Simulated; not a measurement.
## Electronic structure of Si in real space

Input file:

```
crystal:
  lattice:
    - [0.0, 2.6650506376, 2.7009735863]
    - [2.6650506376, 0.0, 2.7009735863]
    - [2.6650506376, 2.6650506376, 0.0]
  atoms:
    - { symbol: Si, position: [0.5088856848, 0.4911143152, 0.4911143152] }
    - { symbol: Si, position: [0.7411143152, 0.7588856848, 0.7588856848] }
basis:
  ecutwfc: 420
kpoints:
  mp_grid: { grid: [12, 12, 12] }
hamiltonian:
  xc: lda
scf:
  occupations: { method: gaussian, width: 0.05 }
output:
  forces: true
  stress: true
  eigenvalues: true
  write_density: true
  write_potential: true
  elf: true
  volumetric_format: npy
```

Command:

```sh
dft run input.yaml --threads 1 --pin off --max-ram 2048MiB --backend cpu --events-out ev --progress --plain --runs-dir out
```

Below, planes, directions and counts refer to the conventional cell (a = 5.33 Å, b = 5.33 Å, c = 3.79 Å, α = 90.00°, β = 134.62°, γ = 90.00°).

Space group C2/c; changed on purpose from its base cell (mode 4 frozen in at -0.048 Å, equal normal strain along x and y -0.0133); not relaxed (largest force 1.3 eV/Å); computed pressure about 3 GPa in this cell.

Level of theory: DFT LDA, scalar-relativistic, plane waves, PAW.

In a PAW calculation such maps are meaningful between the atoms, not at the nuclei.

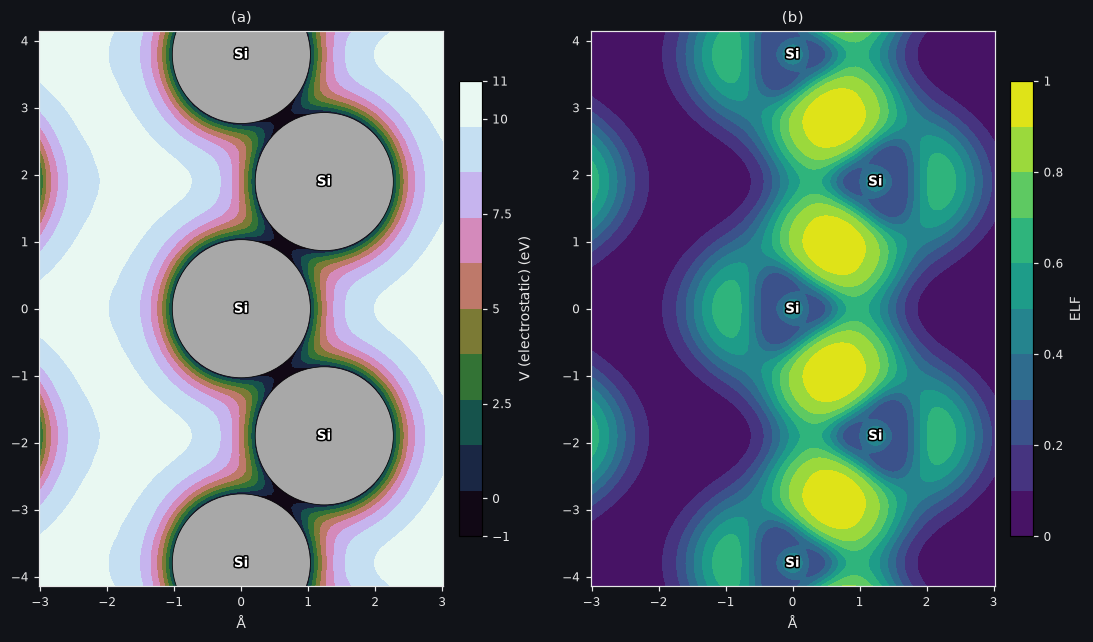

Figure 1. (a) electrostatic potential (local pseudopotential plus Hartree) felt by an electron; (b) electron localisation function on the (100) plane of the conventional cell. Grey discs cover the atomic cores in the potential map.

Interpret the plot.

Answer. The plane passes through Si nuclei.
Si–Si (2.27 Å): the ELF peaks at about 0.95 between the atoms.
Outside the cores the potential energy rises away from the atoms and is highest about 2.3 Å from the nearest atoms; its zero is arbitrary.

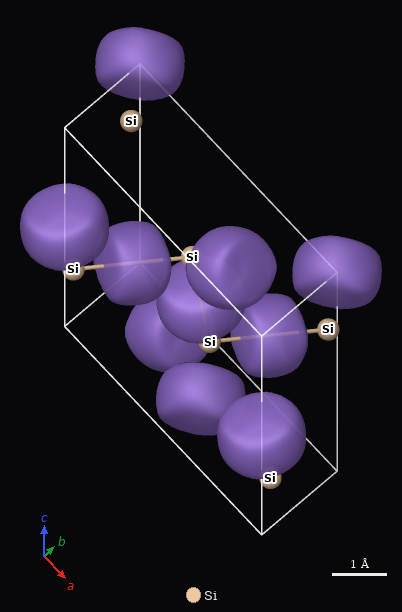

Figure 2. Isosurface of the ELF at 0.7 (purple), seen slightly off an axis. Core shells and regions of very low density are left out. Sticks mark near contacts.

Identify the bonds, lone pairs and shells in this picture.

Answer. The surface consists of eight regions between bonded Si–Si atoms, counted in one cell of 4 atoms. Regions shared between cells count once. Profiles from the grid: Si–Si (2.37 Å): the ELF peaks at about 0.95 between the atoms.

Metal or insulator at this level of theory?

Answer. It is metallic or semimetallic at this level of theory: no gap opens.

The LDA single point behind this (2 atoms in its input) took 9.4 s on one thread of Arm Neoverse V2. The host was shared with other jobs. The program was a development build.
